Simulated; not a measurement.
Geometry relaxation, with input and output: BaOsO3 (part 1 of 2)

- system: BaOsO3 (5 atoms in the cell)
- method: DFT PBE, scalar-relativistic, plane waves, PAW, spin-polarised

The structure derives from a Materials Project entry. It belongs to a series of runs on one base structure; here: large parallel starting moments. Figures and captions count atoms from 1; the log counts them from 0 in places.

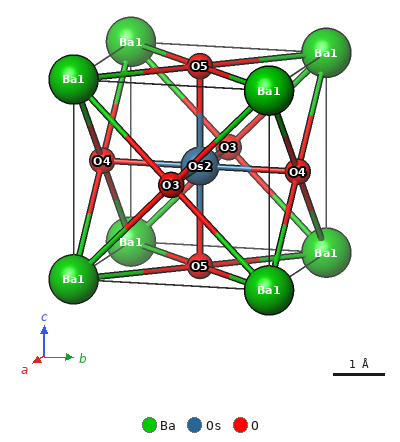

*The structure as given in the input (ball-and-stick view of the cell of the calculation, seen slightly off an axis; atoms are numbered from 1 in the order of the input). An atom can appear more than once, as a periodic image.*

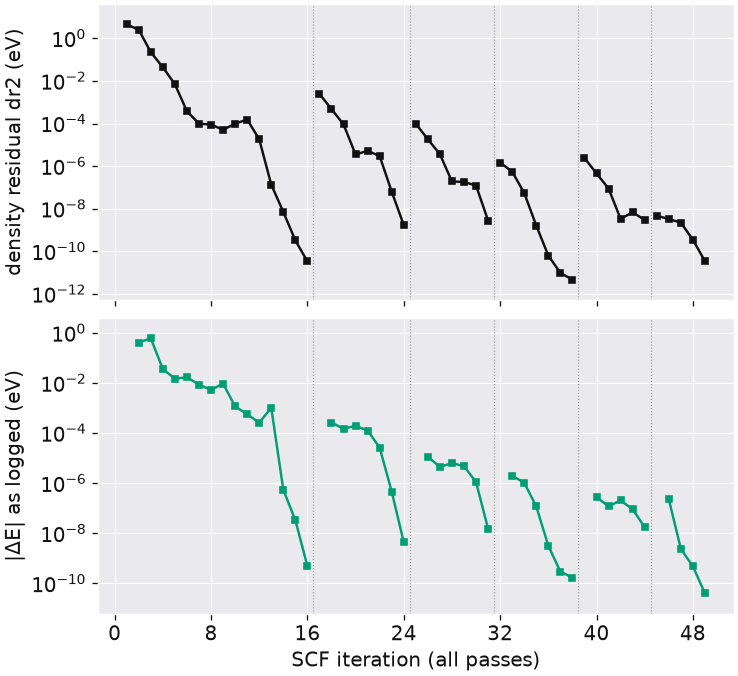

*Convergence of the self-consistent field: density residual dr2 and size of the energy change against the SCF iteration. The dotted lines part the SCF passes of the relaxation: geometry steps, rejected trials and re-solves on a re-selected basis.*

The 6 passes take 5 to 16 iterations each, 49 in all.

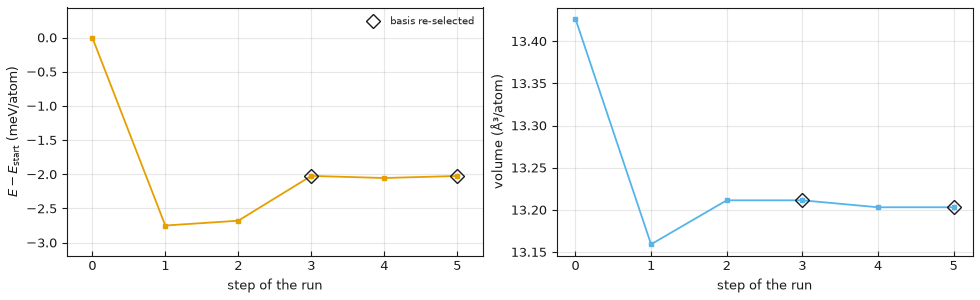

*Progress of the relaxation, step by step (the first geometry is step 0 here and step 1 in the log).*

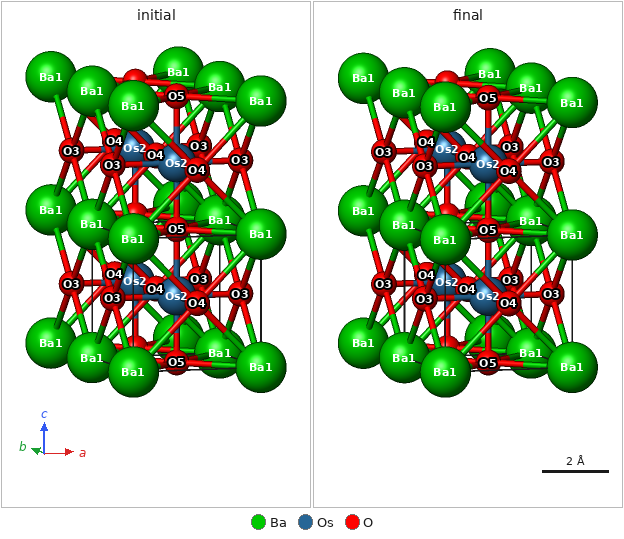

*Before (left) and after (right) the relaxation, at one scale (ball-and-stick view of the cell of the calculation, repeated 1 × 2 × 2, seen slightly off an axis).*

No atom moves by more than 0.005 Å relative to the cell. The volume changes by −1.7 %, with a = b = c 4.064 → 4.042 Å (−0.6 %). Among the contacts that change: Ba1–O3 2.874 → 2.858 Å, Os2–O3 2.032 → 2.021 Å. The space group stays Pm-3m (No. 221). The energy falls by 2.1 meV per atom in 3 geometry steps. All forces vanish by symmetry, so only the cell relaxes. Pressure: −2.83 GPa at the start and 0.00 GPa at the end. The basis was re-selected once at an unchanged geometry, which shifts the energy a little without any move. The energy change given includes the shifts at the re-selections in mid-walk, which come without any move. A last SCF at the same geometry on a re-selected plane-wave basis shifts the energy by +0.0 meV per atom. (Atoms are counted from 1 in the order of the input.)

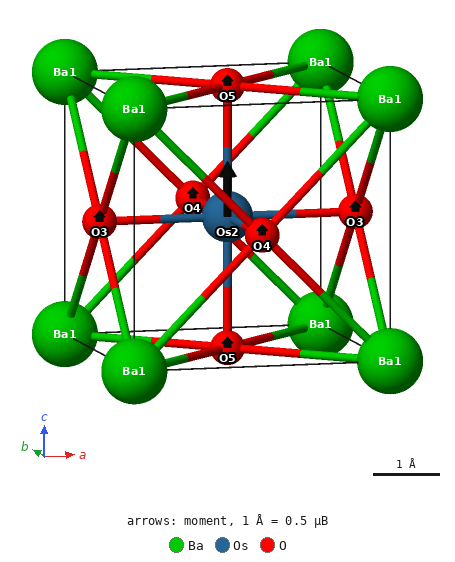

*Magnetic moments of the sites as black arrows (ball-and-stick view of the cell of the calculation, seen slightly off an axis; atoms are numbered from 1 in the order of the input); small moments hardly show. The run is collinear, so the axis drawn is arbitrary.*

Site moments: Os2 (0.43 μB); all 3 O atoms (0.09 μB). They are counted near the atoms and needn't add up to the moment of the cell.

The input and output of the run follow.

### Input file
```yaml
crystal:
  lattice:
    - [4.06423, 0.0, 0.0]
    - [0.0, 4.06423, 0.0]
    - [0.0, 0.0, 4.06423]
  atoms:
    - { symbol: Ba, position: [0.0, 0.0, 0.0] }
    - { symbol: Os, position: [0.5, 0.5, 0.5], spin: 2.5 }
    - { symbol: O, position: [0.0, 0.5, 0.5] }
    - { symbol: O, position: [0.5, 0.0, 0.5] }
    - { symbol: O, position: [0.5, 0.5, 0.0] }
basis:
  ecutwfc: 420
kpoints:
  mp_grid: { grid: [10, 10, 10] }
hamiltonian:
  xc: pbe
scf:
  occupations: { method: gaussian, width: 0.1 }
  lower_state_search: "off"
output:
  forces: true
  stress: true
  eigenvalues: true
  populations: true
magnetization:
  spin_polarized: true
relax:
  adjacent_minimum: "off"
  f_tol: 0.01
  max_steps: 60
  cell: { stress_tol: 0.05 }
```

Launched with:
```bash
dft run input.yaml --threads 1 --pin off --max-ram 2560MiB --backend cpu --events-out ev --progress --plain --runs-dir out
```

### What the program printed
```
Engine: dft, x86_64-unknown-linux-gnu
Pseudopotentials: kind: paw
Pseudopotential: Ba, paw, valence charge 10, recommended cutoff 420 eV (normal), Ba.paw
Pseudopotential: Os, paw, valence charge 16, recommended cutoff 420 eV (normal), Os.paw
Pseudopotential: O, paw, valence charge 6, recommended cutoff 420 eV (normal), O.paw
Functional definition: PBE
  parameter kappa = 0.804
  parameter beta = 0.06672455060314922
  exchange = pbe_x(kappa = kappa, mu = beta*pi^2/3)
  correlation = pbe_c(beta = beta)
Crystal: 5 atoms, lattice volume = 67.133 Å³
Basis set: ecut = 420 eV, 1357 PW (Γ), exchange–correlation on 60×60×60 points (8 copies of the dense FFT grid, shifted against one another)
Bands: 29, of which v1, the nominal top of the filled ones, is band 22 counted from 1 (21 counted from 0)
Symmetry: 48 space group operations
Space group: Pm-3m (ITA 221), of the structure as read, at distance tolerance 4.1e-5 Å
Magnetic group: BNS 221.92 (UNI 1594), of the structure as read, at distance tolerance 4.1e-5 Å
k-points: 56 of 1000
Non-local potential: Ba, projectors of the file, l = 0: 3, l = 1: 2, l = 2: 2, l = 3: 2
Non-local potential: Os, projectors of the file, l = 0: 3, l = 1: 2, l = 2: 2, l = 3: 1
Non-local potential: O, projectors of the file, l = 0: 2, l = 1: 2, l = 2: 1
PAW form: soft (Blöchl's): semilocal exchange-correlation on the pseudo side does not see the compensation charge
PAW one-centre angular grid: Ba, 194 points (default); XC on 64 Gauss nodes
PAW one-centre angular grid: Os, 590 points (default); XC on 64 Gauss nodes
PAW one-centre angular grid: O, 110 points (default); XC on 64 Gauss nodes
Initial density: superposition of atomic densities (chi_scale 0.1, normalization cell, long waves kept (reshape's long-wave potential 0.00 eV rms))
Starting moments: Σ|m| = 2.5 μB on 1 of 5 sites
Initial wavefunctions: pseudopotential atomic-orbital guess
Functional: x = pbe(κ = 0.804, μ = 0.2195149727645171), c = pbe(β = 0.06672455060314922)
SCF iter   1: F=—  HF=-19038.264372 eV  |F-HF|=—  |Δ(HF+E_count)|=         —  Δρ=6.62e-2 (↑6.62e-2 ↓4.40e-2)  dr2=4.49e0  dr2_m=1.18e0  M=1.544 μB ∫|m|=1.585 μB  β_m=0.30  ethr=3.10e-3  ⟨swp⟩=10.0  Hψ=18163  notcnv=0
preconditioner: auto → Kerker (q_TF=auto, 2.543 Å⁻¹)  [metal: Δε(μ)=0.030 eV  Ē_g=12.210 eV  σ=0.100 eV  W_gap=0.17  n_scr=18 (ndim 8)  ℏωp=26.4 eV  f_vac=0.000  D(μ)=1.63/eV (n_scr^D=6)]
spin=Collinear: Kerker preconditioning applied to the charge; magnetization (m = ρ↑ − ρ↓) channel mixes plain (no charge-response kernel on spin).
SCF iter   2: F=—  HF=-19037.850408 eV  |F-HF|=—  |Δ(HF+E_count)|=   4.14e-1  Δρ=4.73e-2 (↑4.73e-2 ↓3.32e-2)  dr2=2.53e0  dr2_m=6.18e-1  M=1.516 μB ∫|m|=1.549 μB  β_m=0.30  ethr=3.10e-3  ⟨swp⟩=2.5  Hψ=4764  notcnv=0  defer=201
SCF iter   3: F=—  HF=-19037.239202 eV  |F-HF|=—  |Δ(HF+E_count)|=   6.11e-1  Δρ=2.67e-2 (↑2.19e-2 ↓2.67e-2)  dr2=2.24e-1  dr2_m=3.23e-1  M=1.495 μB ∫|m|=1.523 μB  β_m=0.30  ethr=3.10e-3  ⟨swp⟩=4.4  Hψ=7906  notcnv=0  defer=203
SCF iter   4: F=—  HF=-19037.203320 eV  |F-HF|=—  |Δ(HF+E_count)|=   3.59e-2  Δρ=1.93e-2 (↑1.67e-2 ↓1.93e-2)  dr2=4.40e-2  dr2_m=1.86e-1  M=1.447 μB ∫|m|=1.471 μB  β_m=0.30  ethr=5.09e-4  ⟨swp⟩=3.0  Hψ=6260  notcnv=0  defer=189
SCF iter   5: F=—  HF=-19037.218350 eV  |F-HF|=—  |Δ(HF+E_count)|=   1.50e-2  Δρ=1.38e-2 (↑1.38e-2 ↓1.30e-2)  dr2=7.02e-3  dr2_m=1.07e-1  M=1.408 μB ∫|m|=1.429 μB  β_m=0.30  ethr=1.00e-4  ⟨swp⟩=2.0  Hψ=5862  notcnv=0  defer=189
SCF iter   6: F=—  HF=-19037.235113 eV  |F-HF|=—  |Δ(HF+E_count)|=   1.68e-2  Δρ=1.01e-2 (↑1.01e-2 ↓9.79e-3)  dr2=3.80e-4  dr2_m=6.06e-2  M=1.380 μB ∫|m|=1.399 μB  β_m=0.30  ethr=1.59e-5  ⟨swp⟩=2.5  Hψ=5522  notcnv=0  defer=189
SCF iter   7: F=—  HF=-19037.243827 eV  |F-HF|=—  |Δ(HF+E_count)|=   8.71e-3  Δρ=7.62e-3 (↑7.62e-3 ↓7.57e-3)  dr2=9.94e-5  dr2_m=3.54e-2  M=1.354 μB ∫|m|=1.371 μB  β_m=0.30  ethr=8.63e-7  ⟨swp⟩=2.0  Hψ=5423  notcnv=0  defer=189
Mixer restart at iter 7: flushing history
spin-set hold released at iteration 7 (site moments contracting): the magnetisation degrees of freedom join the quasi-Newton model from the next iteration; the mixer history was flushed
SCF iter   8: F=—  HF=-19037.249103 eV  |F-HF|=—  |Δ(HF+E_count)|=   5.28e-3  Δρ=5.88e-3 (↑5.88e-3 ↓5.87e-3)  dr2=8.90e-5  dr2_m=2.12e-2  M=1.330 μB ∫|m|=1.347 μB  β_m=0.65  ethr=2.26e-7  ⟨swp⟩=2.0  Hψ=5644  notcnv=0  defer=189
SCF iter   9: F=—  HF=-19037.258675 eV  |F-HF|=—  |Δ(HF+E_count)|=   9.57e-3  Δρ=1.18e-3 (↑1.13e-3 ↓1.18e-3)  dr2=5.09e-5  dr2_m=7.99e-4  M=1.217 μB ∫|m|=1.232 μB  β_m=0.82  ethr=2.02e-7  ⟨swp⟩=3.1  Hψ=6989  notcnv=0  defer=183
SCF iter  10: F=—  HF=-19037.259831 eV  |F-HF|=—  |Δ(HF+E_count)|=   1.16e-3  Δρ=7.86e-4 (↑7.86e-4 ↓7.70e-4)  dr2=9.84e-5  dr2_m=3.50e-4  M=1.160 μB ∫|m|=1.173 μB  β_m=0.91  ethr=1.16e-7  ⟨swp⟩=2.4  Hψ=6039  notcnv=0  defer=181
SCF iter  11: F=—  HF=-19037.260399 eV  |F-HF|=—  |Δ(HF+E_count)|=   5.68e-4  Δρ=6.20e-4 (↑4.90e-4 ↓6.20e-4)  dr2=1.54e-4  dr2_m=1.52e-4  M=1.109 μB ∫|m|=1.121 μB  β_m=0.96  ethr=1.16e-7  ⟨swp⟩=2.3  Hψ=5702  notcnv=0  defer=179
SCF iter  12: F=—  HF=-19037.260659 eV  |F-HF|=—  |Δ(HF+E_count)|=   2.60e-4  Δρ=2.88e-4 (↑2.88e-4 ↓1.33e-4)  dr2=1.83e-5  dr2_m=2.43e-5  M=1.048 μB ∫|m|=1.058 μB  β_m=0.98  ethr=1.16e-7  ⟨swp⟩=2.4  Hψ=5733  notcnv=0  defer=179
SCF iter  13: F=—  HF=-19037.261690 eV  |F-HF|=—  |Δ(HF+E_count)|=   1.03e-3  Δρ=2.26e-5 (↑2.26e-5 ↓2.24e-5)  dr2=1.35e-7  dr2_m=2.01e-7  M=1.025 μB ∫|m|=1.036 μB  β_m=0.99  ethr=4.17e-8  ⟨swp⟩=2.1  Hψ=5629  notcnv=0  defer=178
iter 14 did not close the SCF: its close was put off for a magnetic moment that had not settled (scf_convergence_deferred on its scf_iter line)
SCF iter  14: F=-19037.261690 eV  HF=-19037.261690 eV  |F-HF|=1.03e-8  |Δ(HF+E_count)|=   5.54e-7  Δρ=4.87e-6 (↑4.87e-6 ↓4.43e-6)  dr2=7.06e-9  dr2_m=9.76e-9  M=1.028 μB ∫|m|=1.038 μB  β_m=0.99  ethr=2.27e-10  ⟨swp⟩=14.0  Hψ=18171  notcnv=0
iter 15 did not close the SCF: its close was put off until two iterations running show no level that it waits for move by more than its bar (scf_convergence_deferred on its scf_iter line)
SCF iter  15: F=-19037.261690 eV  HF=-19037.261690 eV  |F-HF|=3.78e-10  |Δ(HF+E_count)|=   3.32e-8  Δρ=5.60e-7 (↑5.60e-7 ↓4.14e-7)  dr2=3.26e-10  dr2_m=4.89e-11  M=1.029 μB ∫|m|=1.039 μB  β_m=1.00  ethr=1.60e-11  ⟨swp⟩=2.0  Hψ=10384  notcnv=0
SCF iter  16: F=-19037.261690 eV  HF=-19037.261690 eV  |F-HF|=6.55e-11  |Δ(HF+E_count)|=  4.95e-10  Δρ=1.33e-7 (↑1.33e-7 ↓1.22e-7)  dr2=3.35e-11  dr2_m=9.19e-13  M=1.029 μB ∫|m|=1.039 μB  ethr=1.00e-12  ⟨swp⟩=1.0  Hψ=8895  notcnv=0
SCF 1 converged in 16 iterations: F = -19037.261690 eV  dr2 = 3.35e-11
  greatest PAW one-centre occupation: 1.000 electrons in one spin orbital (limit 2), on the Os atom at site 1 (counted from 0), in its partial waves of l = 0
relax step   1: F+E_penalty+E_count = -19037.26169037 eV  Δ(F+E_penalty+E_count) = +0.000e0 eV  max|allowed force component| = 2.177e-29 eV/Å  Δτ_max = 0.0000 Å  P = -2.825 GPa  Ω = 67.133 Å³  (16 SCF iters, dr2 threshold 1.00e-7 eV, accepted)
Crystal: 5 atoms, lattice volume = 65.796 Å³
Basis set: ecut = 420 eV, 1309 PW (Γ), exchange–correlation on 60×60×60 points (8 copies of the dense FFT grid, shifted against one another)
Initial density: handed on by an earlier stage of this run
Starting moments: Σ|m| = 2.5 μB on 1 of 5 sites; this step starts from the density that it was given
Initial wavefunctions: those handed on with the density
iter 1 solved again at ethr=5.53e-6 eV; its pass at ethr=3.10e-3 eV (dr2=2.43e-3 eV) is discarded
SCF iter   1: F=—  HF=-19037.275202 eV  |F-HF|=—  |Δ(HF+E_count)|=         —  Δρ=1.51e-3 (↑1.51e-3 ↓1.24e-3)  dr2=2.47e-3  dr2_m=4.40e-4  M=1.015 μB ∫|m|=1.025 μB  β_m=0.30  ethr=5.53e-6  ⟨swp⟩=1.7  Hψ=17590  notcnv=0
preconditioner: auto → Kerker (q_TF=auto, 2.551 Å⁻¹)  [metal: Δε(μ)=0.004 eV  Ē_g=13.659 eV  σ=0.100 eV  W_gap=0.02  n_scr=18 (ndim 8)  ℏωp=27.5 eV  f_vac=0.000  D(μ)=3.32/eV (n_scr^D=26)]
spin=Collinear: Kerker preconditioning applied to the charge; magnetization (m = ρ↑ − ρ↓) channel mixes plain (no charge-response kernel on spin).
SCF iter   2: F=—  HF=-19037.274936 eV  |F-HF|=—  |Δ(HF+E_count)|=   2.65e-4  Δρ=9.58e-4 (↑9.58e-4 ↓7.96e-4)  dr2=4.76e-4  dr2_m=3.21e-4  M=1.009 μB ∫|m|=1.019 μB  β_m=0.45  ethr=5.53e-6  ⟨swp⟩=1.9  Hψ=4308  notcnv=0
SCF iter   3: F=—  HF=-19037.275086 eV  |F-HF|=—  |Δ(HF+E_count)|=   1.49e-4  Δρ=5.75e-4 (↑5.75e-4 ↓5.52e-4)  dr2=9.09e-5  dr2_m=1.70e-4  M=0.996 μB ∫|m|=1.006 μB  β_m=0.53  ethr=1.08e-6  ⟨swp⟩=2.2  Hψ=5027  notcnv=0
SCF iter   4: F=—  HF=-19037.275281 eV  |F-HF|=—  |Δ(HF+E_count)|=   1.96e-4  Δρ=3.20e-4 (↑3.10e-4 ↓3.20e-4)  dr2=3.52e-6  dr2_m=5.90e-5  M=0.969 μB ∫|m|=0.979 μB  β_m=0.67  ethr=2.06e-7  ⟨swp⟩=2.0  Hψ=5457  notcnv=0
SCF iter   5: F=—  HF=-19037.275408 eV  |F-HF|=—  |Δ(HF+E_count)|=   1.27e-4  Δρ=1.48e-4 (↑1.48e-4 ↓1.37e-4)  dr2=5.23e-6  dr2_m=1.15e-5  M=0.936 μB ∫|m|=0.945 μB  β_m=0.93  ethr=8.01e-9  ⟨swp⟩=3.1  Hψ=7699  notcnv=0
SCF iter   6: F=—  HF=-19037.275434 eV  |F-HF|=—  |Δ(HF+E_count)|=   2.62e-5  Δρ=3.06e-5 (↑3.03e-5 ↓3.06e-5)  dr2=2.95e-6  dr2_m=1.89e-7  M=0.914 μB ∫|m|=0.922 μB  β_m=0.97  ethr=8.01e-9  ⟨swp⟩=2.4  Hψ=5950  notcnv=0
iter 7 did not close the SCF: its close was put off for a magnetic moment that had not settled (scf_convergence_deferred on its scf_iter line)
SCF iter   7: F=-19037.275434 eV  HF=-19037.275434 eV  |F-HF|=2.89e-8  |Δ(HF+E_count)|=   4.59e-7  Δρ=5.30e-6 (↑5.30e-6 ↓5.18e-6)  dr2=6.28e-8  dr2_m=8.89e-9  M=0.912 μB ∫|m|=0.921 μB  β_m=0.98  ethr=1.14e-9  ⟨swp⟩=4.9  Hψ=14657  notcnv=0
SCF iter   8: F=-19037.275434 eV  HF=-19037.275434 eV  |F-HF|=5.35e-10  |Δ(HF+E_count)|=   4.37e-9  Δρ=1.36e-6 (↑1.07e-6 ↓1.36e-6)  dr2=1.69e-9  dr2_m=4.82e-10  M=0.912 μB ∫|m|=0.920 μB  ethr=1.43e-10  ⟨swp⟩=1.4  Hψ=8921  notcnv=0
SCF 2 converged in 8 iterations: F = -19037.275434 eV  dr2 = 1.69e-9
relax step   2: F+E_penalty+E_count = -19037.27543392 eV  Δ(F+E_penalty+E_count) = -1.374e-2 eV  max|allowed force component| = 7.783e-30 eV/Å  Δτ_max = 0.0000 Å  P = +0.699 GPa  Ω = 65.796 Å³  energy of the carried Pulay correction = +4.559e-3 eV  (8 SCF iters, dr2 threshold 5.00e-7 eV, accepted)
Crystal: 5 atoms, lattice volume = 66.057 Å³
iter 1 solved again at ethr=2.49e-7 eV; its pass at ethr=3.10e-3 eV (dr2=1.09e-4 eV) is discarded
```

The PBE cell relaxation behind this (5 atoms in its input) took 82 s of wall time on one thread of Intel Xeon at 2.6 GHz (Ice Lake), with a peak memory of 0.53 GiB. The host was shared, so the time is rough. The program was a development build.
